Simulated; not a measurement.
## Molecular dynamics of CH4AlBClNO (part 1 of 3)

The run: molecular dynamics of CH4AlBClNO. Method and program: RKS BLYP/def2-SVP.

The geometry comes from this level: PBE0-D4/def2-TZVP. Figures and captions count atoms from 1; the log counts them from 0 in places.

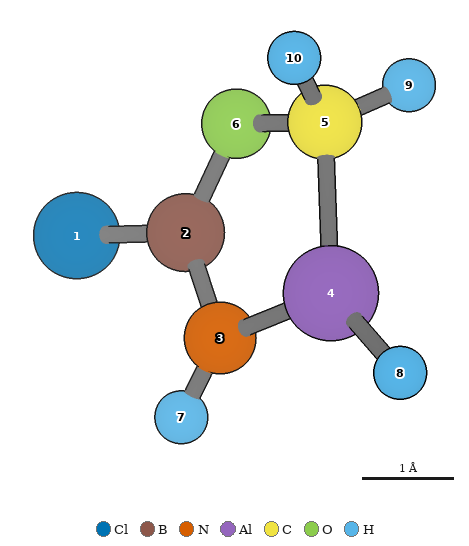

Figure 1. The input geometry (ball-and-stick view, seen at a tilt; atoms are numbered from 1 in the order of the input). Sticks mark near contacts.

Input file:
```yaml
crystal:
  periodic: [false, false, false]
  atoms:
    - {symbol: Cl, position_ang: [0.731831, 0.012996, 2.990339]}
    - {symbol: B, position_ang: [0.320061, -0.013344, 1.266016]}
    - {symbol: N, position_ang: [0.529549, -1.155363, 0.446837]}
    - {symbol: Al, position_ang: [-0.022819, -0.736494, -1.200650]}
    - {symbol: C, position_ang: [-0.546910, 1.090479, -0.665768]}
    - {symbol: O, position_ang: [-0.215608, 1.121185, 0.736682]}
    - {symbol: H, position_ang: [0.926571, -1.980582, 0.861520]}
    - {symbol: H, position_ang: [-0.023736, -1.622856, -2.505665]}
    - {symbol: H, position_ang: [-1.610765, 1.328671, -0.767190]}
    - {symbol: H, position_ang: [-0.005073, 1.904008, -1.159121]}
basis:
  gaussian: {orbitals: def2-SVP}
hamiltonian: {xc: {name: BLYP}}
md: {timestep: 0.5 fs, n_steps: 50, ensemble: nvt_nose_hoover, temperature: 1000, initial_velocities: maxwell_boltzmann, seed: 884}
```

Hardware: 4 threads of Arm Neoverse V2, 23 GiB of memory available, shared host.

Launched with:
```bash
dft run in.yaml --threads 4 --pin off --events-out ev --progress --plain --max-ram 10444MiB
```

Output:
```
Functional definition: BLYP
  name "BLYP"
  cite "Becke, Phys. Rev. A 38, 3098 (1988) doi:10.1103/PhysRevA.38.3098"
  cite "Lee, Yang & Parr, Phys. Rev. B 37, 785 (1988) doi:10.1103/PhysRevB.37.785"
  parameter beta = 0.0042
  parameter a = 0.04918
  parameter b = 0.132
  parameter c = 0.2533
  parameter d = 0.349
  exchange = b88_x(beta = beta)
  correlation = lyp_c(a = a, b = b, c = c, d = d)
1247 factors; their error is unknown
mean field evaluation 1: about -24411.2035 eV, gradient 8.6e1 eV
mean field evaluation 2: about -24317.1812 eV, gradient 1.9e2 eV
mean field evaluation 4: about -24425.9549 eV, gradient 2.6e1 eV
mean field evaluation 8: about -24427.2655 eV, gradient 2.7e-1 eV
mean field evaluation 16: about -24427.2047 eV, gradient 8.3e-4 eV
mean field -24427.20473587 eV, -897.6832166891 hartree, gradient 6.7e-5 eV, S^2 0.000000; 0 other end points of the search recorded, 0 dependent functions left out
the calculation of the forces begins
reference -24427.20508694 eV, -897.6832295907 hartree; 30, 30 occupied and 82, 82 virtual orbitals, 1247 factors
md step     0: t =     0.00 fs  T =  1000.0 K  F+E_penalty+E_count = -24427.20473587 eV  E_kin = 1.034080 eV  conserved = -24426.17065588 eV  (28 SCF iters)
these checks for a lower state are left out or cut short: starts, cluster_reference, orbital_swaps, neighbouring_geometries, increment
1247 factors; their error is unknown
mean field -24427.19497802 eV, -897.6828580947 hartree, gradient 7.6e-6 eV, S^2 0.000000; 0 other end points of the search recorded, 0 dependent functions left out
the calculation of the forces begins
reference -24427.19532858 eV, -897.6828709777 hartree; 30, 30 occupied and 82, 82 virtual orbitals, 1247 factors
md step     1: t =     0.50 fs  T =   990.9 K  F+E_penalty+E_count = -24427.19497802 eV  E_kin = 1.024715 eV  conserved = -24426.17026305 eV  (31 SCF iters)
[... from here on the SCF iterations and repeated set-up lines of each step are left out, up to the last step ...]
md step     2: t =     1.00 fs  T =   967.6 K  F+E_penalty+E_count = -24427.17042167 eV  E_kin = 1.000580 eV  conserved = -24426.16984214 eV  (31 SCF iters)
md step     3: t =     1.50 fs  T =   935.6 K  F+E_penalty+E_count = -24427.13716705 eV  E_kin = 0.967536 eV  conserved = -24426.16963435 eV  (30 SCF iters)
md step     4: t =     2.00 fs  T =   898.0 K  F+E_penalty+E_count = -24427.09832803 eV  E_kin = 0.928626 eV  conserved = -24426.16970975 eV  (30 SCF iters)
md step     5: t =     2.50 fs  T =   854.0 K  F+E_penalty+E_count = -24427.05300027 eV  E_kin = 0.883108 eV  conserved = -24426.16990962 eV  (32 SCF iters)
md step     6: t =     3.00 fs  T =   801.2 K  F+E_penalty+E_count = -24426.99849383 eV  E_kin = 0.828532 eV  conserved = -24426.16999462 eV  (32 SCF iters)
md step     7: t =     3.50 fs  T =   738.8 K  F+E_penalty+E_count = -24426.93378464 eV  E_kin = 0.764008 eV  conserved = -24426.16983201 eV  (32 SCF iters)
md step     8: t =     4.00 fs  T =   669.3 K  F+E_penalty+E_count = -24426.86151774 eV  E_kin = 0.692151 eV  conserved = -24426.16945210 eV  (32 SCF iters)
md step     9: t =     4.50 fs  T =   598.4 K  F+E_penalty+E_count = -24426.78764434 eV  E_kin = 0.618786 eV  conserved = -24426.16898154 eV  (32 SCF iters)
md step    10: t =     5.00 fs  T =   533.0 K  F+E_penalty+E_count = -24426.71954758 eV  E_kin = 0.551158 eV  conserved = -24426.16855758 eV  (32 SCF iters)
md step    11: t =     5.50 fs  T =   479.5 K  F+E_penalty+E_count = -24426.66392303 eV  E_kin = 0.495865 eV  conserved = -24426.16827899 eV  (32 SCF iters)
md step    12: t =     6.00 fs  T =   442.2 K  F+E_penalty+E_count = -24426.62519167 eV  E_kin = 0.457276 eV  conserved = -24426.16819678 eV  (32 SCF iters)
md step    13: t =     6.50 fs  T =   422.3 K  F+E_penalty+E_count = -24426.60465148 eV  E_kin = 0.436681 eV  conserved = -24426.16832114 eV  (32 SCF iters)
md step    14: t =     7.00 fs  T =   417.9 K  F+E_penalty+E_count = -24426.60030468 eV  E_kin = 0.432108 eV  conserved = -24426.16862722 eV  (32 SCF iters)
md step    15: t =     7.50 fs  T =   424.3 K  F+E_penalty+E_count = -24426.60728696 eV  E_kin = 0.438756 eV  conserved = -24426.16905327 eV  (33 SCF iters)
md step    16: t =     8.00 fs  T =   435.2 K  F+E_penalty+E_count = -24426.61891737 eV  E_kin = 0.450053 eV  conserved = -24426.16949454 eV  (32 SCF iters)
md step    17: t =     8.50 fs  T =   444.2 K  F+E_penalty+E_count = -24426.62841966 eV  E_kin = 0.459364 eV  conserved = -24426.16980833 eV  (31 SCF iters)
md step    18: t =     9.00 fs  T =   447.0 K  F+E_penalty+E_count = -24426.63116706 eV  E_kin = 0.462203 eV  conserved = -24426.16985461 eV  (32 SCF iters)
md step    19: t =     9.50 fs  T =   443.1 K  F+E_penalty+E_count = -24426.62675995 eV  E_kin = 0.458216 eV  conserved = -24426.16958442 eV  (32 SCF iters)
md step    20: t =    10.00 fs  T =   436.8 K  F+E_penalty+E_count = -24426.61958913 eV  E_kin = 0.451656 eV  conserved = -24426.16913415 eV  (32 SCF iters)
md step    21: t =    10.50 fs  T =   434.4 K  F+E_penalty+E_count = -24426.61660652 eV  E_kin = 0.449172 eV  conserved = -24426.16880776 eV  (32 SCF iters)
md step    22: t =    11.00 fs  T =   440.4 K  F+E_penalty+E_count = -24426.62274165 eV  E_kin = 0.455422 eV  conserved = -24426.16887856 eV  (32 SCF iters)
md step    23: t =    11.50 fs  T =   453.9 K  F+E_penalty+E_count = -24426.63691995 eV  E_kin = 0.469330 eV  conserved = -24426.16935193 eV  (32 SCF iters)
md step    24: t =    12.00 fs  T =   468.1 K  F+E_penalty+E_count = -24426.65201972 eV  E_kin = 0.484054 eV  conserved = -24426.16994976 eV  (33 SCF iters)
md step    25: t =    12.50 fs  T =   474.7 K  F+E_penalty+E_count = -24426.65896456 eV  E_kin = 0.490851 eV  conserved = -24426.17033796 eV  (31 SCF iters)
md step    26: t =    13.00 fs  T =   467.9 K  F+E_penalty+E_count = -24426.65171969 eV  E_kin = 0.483844 eV  conserved = -24426.17035317 eV  (32 SCF iters)
md step    27: t =    13.50 fs  T =   447.3 K  F+E_penalty+E_count = -24426.62989239 eV  E_kin = 0.462588 eV  conserved = -24426.17004045 eV  (31 SCF iters)
md step    28: t =    14.00 fs  T =   417.4 K  F+E_penalty+E_count = -24426.59819891 eV  E_kin = 0.431630 eV  conserved = -24426.16956219 eV  (31 SCF iters)
md step    29: t =    14.50 fs  T =   385.1 K  F+E_penalty+E_count = -24426.56406970 eV  E_kin = 0.398225 eV  conserved = -24426.16908880 eV  (32 SCF iters)
md step    30: t =    15.00 fs  T =   357.5 K  F+E_penalty+E_count = -24426.53498203 eV  E_kin = 0.369724 eV  conserved = -24426.16874609 eV  (32 SCF iters)
md step    31: t =    15.50 fs  T =   340.0 K  F+E_penalty+E_count = -24426.51641768 eV  E_kin = 0.351544 eV  conserved = -24426.16860311 eV  (31 SCF iters)
md step    32: t =    16.00 fs  T =   334.6 K  F+E_penalty+E_count = -24426.51069458 eV  E_kin = 0.345988 eV  conserved = -24426.16868006 eV  (32 SCF iters)
md step    33: t =    16.50 fs  T =   340.3 K  F+E_penalty+E_count = -24426.51659770 eV  E_kin = 0.351870 eV  conserved = -24426.16895782 eV  (31 SCF iters)
md step    34: t =    17.00 fs  T =   352.8 K  F+E_penalty+E_count = -24426.52969650 eV  E_kin = 0.364827 eV  conserved = -24426.16937592 eV  (31 SCF iters)
md step    35: t =    17.50 fs  T =   365.9 K  F+E_penalty+E_count = -24426.54335728 eV  E_kin = 0.378335 eV  conserved = -24426.16982673 eV  (31 SCF iters)
md step    36: t =    18.00 fs  T =   372.8 K  F+E_penalty+E_count = -24426.55053517 eV  E_kin = 0.385507 eV  conserved = -24426.17015115 eV  (31 SCF iters)
md step    37: t =    18.50 fs  T =   369.0 K  F+E_penalty+E_count = -24426.54631084 eV  E_kin = 0.381592 eV  conserved = -24426.17017421 eV  (31 SCF iters)
md step    38: t =    19.00 fs  T =   354.5 K  F+E_penalty+E_count = -24426.53054552 eV  E_kin = 0.366534 eV  conserved = -24426.16980236 eV  (31 SCF iters)
md step    39: t =    19.50 fs  T =   334.7 K  F+E_penalty+E_count = -24426.50915073 eV  E_kin = 0.346128 eV  conserved = -24426.16914559 eV  (31 SCF iters)
md step    40: t =    20.00 fs  T =   319.3 K  F+E_penalty+E_count = -24426.49223714 eV  E_kin = 0.330152 eV  conserved = -24426.16853547 eV  (31 SCF iters)
md step    41: t =    20.50 fs  T =   316.8 K  F+E_penalty+E_count = -24426.48908931 eV  E_kin = 0.327547 eV  conserved = -24426.16832140 eV  (31 SCF iters)
md step    42: t =    21.00 fs  T =   330.3 K  F+E_penalty+E_count = -24426.50300372 eV  E_kin = 0.341544 eV  conserved = -24426.16858524 eV  (31 SCF iters)
md step    43: t =    21.50 fs  T =   356.3 K  F+E_penalty+E_count = -24426.53004163 eV  E_kin = 0.368463 eV  conserved = -24426.16908509 eV  (31 SCF iters)
md step    44: t =    22.00 fs  T =   387.7 K  F+E_penalty+E_count = -24426.56251620 eV  E_kin = 0.400958 eV  conserved = -24426.16948884 eV  (31 SCF iters)
md step    45: t =    22.50 fs  T =   418.5 K  F+E_penalty+E_count = -24426.59394655 eV  E_kin = 0.432728 eV  conserved = -24426.16962287 eV  (31 SCF iters)
md step    46: t =    23.00 fs  T =   446.1 K  F+E_penalty+E_count = -24426.62185496 eV  E_kin = 0.461266 eV  conserved = -24426.16951468 eV  (31 SCF iters)
md step    47: t =    23.50 fs  T =   471.7 K  F+E_penalty+E_count = -24426.64756411 eV  E_kin = 0.487765 eV  conserved = -24426.16929233 eV  (31 SCF iters)
md step    48: t =    24.00 fs  T =   498.4 K  F+E_penalty+E_count = -24426.67434629 eV  E_kin = 0.515372 eV  conserved = -24426.16908008 eV  (31 SCF iters)
md step    49: t =    24.50 fs  T =   529.2 K  F+E_penalty+E_count = -24426.70546898 eV  E_kin = 0.547280 eV  conserved = -24426.16895867 eV  (32 SCF iters)
these checks for a lower state are left out or cut short: starts, cluster_reference, orbital_swaps, neighbouring_geometries, increment
1247 factors; their error is unknown
mean field -24426.74284142 eV, -897.6662423812 hartree, gradient 2.5e-5 eV, S^2 0.000000; 0 other end points of the search recorded, 0 dependent functions left out
the calculation of the forces begins
reference -24426.74319892 eV, -897.6662555192 hartree; 30, 30 occupied and 82, 82 virtual orbitals, 1247 factors
1247 factors; their error is unknown
mean field evaluation 416: about -24425.3325 eV, gradient 2.8e1 eV
mean field -24426.74284142 eV, -897.6662423812 hartree, gradient 2.4e-5 eV, S^2 0.000000; 1 other end points of the search recorded, 0 dependent functions left out
the calculation of the forces begins
reference -24426.74319892 eV, -897.6662555192 hartree; 30, 30 occupied and 82, 82 virtual orbitals, 1247 factors
md step    50: t =    25.00 fs  T =   566.1 K  F+E_penalty+E_count = -24426.74284142 eV  E_kin = 0.585364 eV  conserved = -24426.16896877 eV  (31 SCF iters)
```

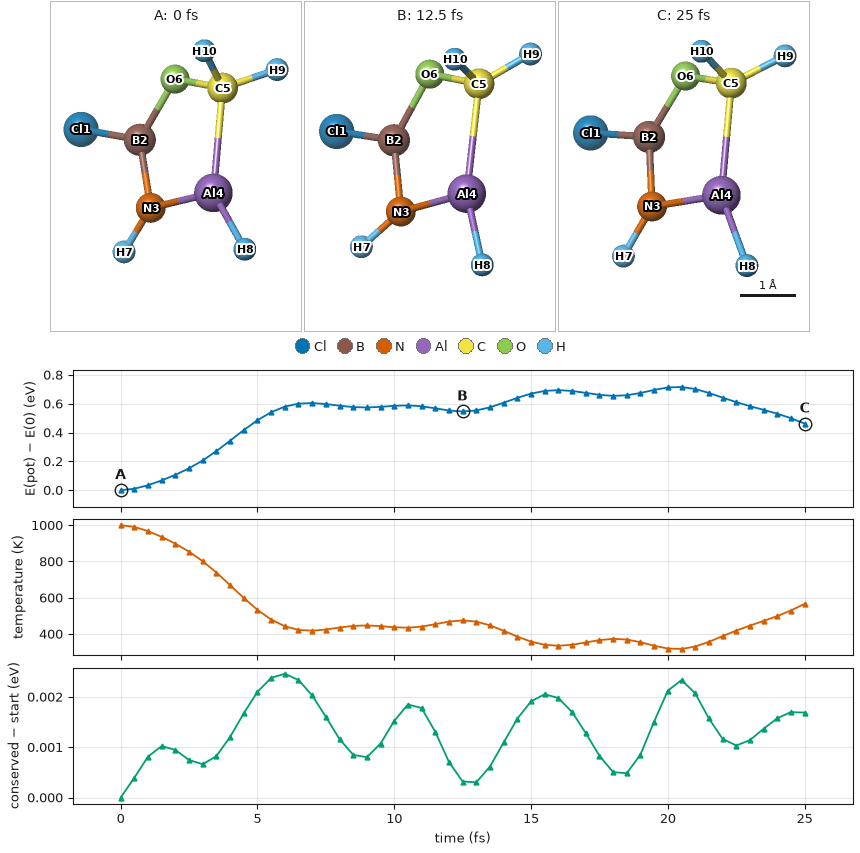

Figure 2. Frames of the molecular dynamics (ball-and-stick, seen at a tilt) above the curves, on which the letters mark them. The trajectory kept here has 51 frames over 25 fs. The temperature starts at 1000 K, ranges from 317 to 1000 K and averages 398 K over the second half. The potential energy ends 0.462 eV above its first value. The conserved quantity stays within 0.0025 eV. After an unweighted best fit of the last frame on the first, the root-mean-square displacement is 0.17 Å, and H8 has moved furthest (0.29 Å).

```
Total energy: -24426.74319892 eV, -897.6662555192 hartree
Atom 0 at     0.720009    -0.045652     2.950096 Å, force     0.011338     0.531267     0.840216 eV/Å
Atom 1 at     0.315143     0.051263     1.212122 Å, force     0.642620    -0.287792     1.984992 eV/Å
Atom 2 at     0.638312    -1.118186     0.496078 Å, force     0.433332    -1.729664    -1.517258 eV/Å
Atom 3 at    -0.051001    -0.783597    -1.127766 Å, force    -0.080875    -0.272611    -1.678541 eV/Å
Atom 4 at    -0.550862     1.192323    -0.700366 Å, force     0.203414    -0.576033    -0.176990 eV/Å
Atom 5 at    -0.263888     1.180829     0.723336 Å, force    -0.269514    -0.221706     0.212378 eV/Å
Atom 6 at     1.139480    -2.019781     0.776144 Å, force    -0.929820     1.855329     0.124449 eV/Å
Atom 7 at     0.060672    -1.922554    -2.389054 Å, force    -0.205170     0.864310     0.739131 eV/Å
Atom 8 at    -1.575576     1.609371    -0.875018 Å, force     0.303765    -0.212381     0.041348 eV/Å
Atom 9 at     0.187343     1.915926    -1.100353 Å, force    -0.109090     0.049281    -0.569726 eV/Å
Dipole moment:    -0.053992    -0.231870    -0.605901 e Å
```

Trajectory as extended XYZ (Å, eV, eV/Å), 51 frames, from step=0 to step=50:
```
10
Properties=species:S:1:pos:R:3:forces:R:3 step=0 time_fs=0.0 energy=-24427.20474 temperature=1000.0
Cl    0.7318    0.0130    2.9903    0.1475  -0.0008   0.6052
B     0.3201   -0.0133    1.2660    0.0045   0.1798   0.2741
N     0.5295   -1.1554    0.4468    0.0028  -0.1691  -0.2335
Al   -0.0228   -0.7365   -1.2006   -0.1007  -0.1437  -0.6246
C    -0.5469    1.0905   -0.6658    0.0391  -0.1670  -0.0838
O    -0.2156    1.1212    0.7367   -0.0522   0.3743   0.3384
H     0.9266   -1.9806    0.8615    0.2806  -0.5792   0.2993
H    -0.0237   -1.6229   -2.5057    0.0049  -0.0898  -0.1118
H    -1.6108    1.3287   -0.7672   -0.5641   0.1541  -0.1339
H    -0.0051    1.9040   -1.1591    0.2377   0.4413  -0.3295
10
Properties=species:S:1:pos:R:3:forces:R:3 step=1 time_fs=0.5 energy=-24427.19498 temperature=990.9
Cl    0.7311    0.0116    2.9874    0.1771  -0.0096   0.7026
B     0.3231   -0.0183    1.2689   -0.2105   0.5538  -0.0534
N     0.5314   -1.1587    0.4452   -0.1766   0.3681  -0.2503
Al   -0.0229   -0.7360   -1.1973   -0.1344  -0.3046  -0.8376
C    -0.5483    1.0934   -0.6672   -0.0212  -0.1135  -0.0421
O    -0.2183    1.1272    0.7373    0.1351   0.0176   0.4238
H     0.9389   -1.9560    0.8777    0.4937  -1.0778   0.4480
H    -0.0141   -1.6547   -2.5007   -0.0030   0.0622   0.0505
H    -1.6121    1.3467   -0.7628   -0.4648   0.1121  -0.1745
H     0.0031    1.8981   -1.1705    0.2048   0.3916  -0.2670
10
Properties=species:S:1:pos:R:3:forces:R:3 step=2 time_fs=1.0 energy=-24427.17042 temperature=967.6
Cl    0.7304    0.0103    2.9846    0.2072  -0.0174   0.8035
B     0.3262   -0.0232    1.2717   -0.4135   0.8961  -0.3661
N     0.5331   -1.1621    0.4435   -0.2926   0.7411  -0.2074
Al   -0.0229   -0.7356   -1.1941   -0.1652  -0.4617  -1.0375
C    -0.5498    1.0962   -0.6686   -0.0952  -0.0168  -0.0222
O    -0.2210    1.1333    0.7379    0.3052  -0.3075   0.4881
H     0.9524   -1.9340    0.8949    0.6454  -1.4149   0.5361
H    -0.0045   -1.6863   -2.4956   -0.0133   0.2118   0.1986
H    -1.6145    1.3650   -0.7589   -0.3244   0.0583  -0.2107
H     0.0117    1.8931   -1.1825    0.1464   0.3111  -0.1824
10
Properties=species:S:1:pos:R:3:forces:R:3 step=3 time_fs=1.5 energy=-24427.13717 temperature=935.6
Cl    0.7297    0.0089    2.9817    0.2375  -0.0237   0.9067
B     0.3291   -0.0278    1.2744   -0.6022   1.2036  -0.6603
N     0.5349   -1.1653    0.4418   -0.3046   0.8997  -0.0598
Al   -0.0230   -0.7351   -1.1909   -0.1937  -0.6102  -1.2212
C    -0.5512    1.0991   -0.6701   -0.1740   0.1101  -0.0186
O    -0.2236    1.1393    0.7386    0.4571  -0.6000   0.5314
H     0.9675   -1.9153    0.9134    0.6942  -1.5396   0.5175
H     0.0051   -1.7174   -2.4900   -0.0257   0.3546   0.3286
H    -1.6177    1.3835   -0.7554   -0.1575  -0.0051  -0.2431
H     0.0206    1.8888   -1.1949    0.0689   0.2105  -0.0812
10
Properties=species:S:1:pos:R:3:forces:R:3 step=4 time_fs=2.0 energy=-24427.09833 temperature=898.0
Cl    0.7290    0.0076    2.9790    0.2675  -0.0281   1.0114
B     0.3319   -0.0322    1.2770   -0.7748   1.4744  -0.9336
N     0.5366   -1.1683    0.4400   -0.1947   0.8450   0.2143
Al   -0.0231   -0.7348   -1.1879   -0.2203  -0.7461  -1.3867
C    -0.5527    1.1020   -0.6715   -0.2490   0.2520  -0.0254
O    -0.2262    1.1452    0.7394    0.5906  -0.8604   0.5548
H     0.9842   -1.9004    0.9332    0.6206  -1.4506   0.3692
H     0.0146   -1.7477   -2.4836   -0.0397   0.4875   0.4381
H    -1.6213    1.4020   -0.7525    0.0199  -0.0747  -0.2718
H     0.0298    1.8851   -1.2076   -0.0200   0.1010   0.0297
10
Properties=species:S:1:pos:R:3:forces:R:3 step=5 time_fs=2.5 energy=-24427.05300 temperature=854.0
Cl    0.7283    0.0062    2.9763    0.2967  -0.0304   1.1161
B     0.3345   -0.0362    1.2794   -0.9296   1.7071  -1.1843
N     0.5382   -1.1712    0.4384    0.0240   0.6283   0.6022
Al   -0.0232   -0.7345   -1.1850   -0.2450  -0.8671  -1.5323
C    -0.5543    1.1049   -0.6730   -0.3130   0.3939  -0.0361
O    -0.2287    1.1509    0.7403    0.7059  -1.0903   0.5600
H     1.0024   -1.8889    0.9538    0.4355  -1.1965   0.1020
H     0.0240   -1.7769   -2.4762   -0.0549   0.6083   0.5262
H    -1.6249    1.4202   -0.7503    0.1924  -0.1466  -0.2970
H     0.0389    1.8816   -1.2201   -0.1120  -0.0067   0.1432
```

Time and hardware: the run behind this (10 atoms in its input) took 57 s of wall time on 4 threads of Arm Neoverse V2. The machine was shared with other jobs. The program was a development build.
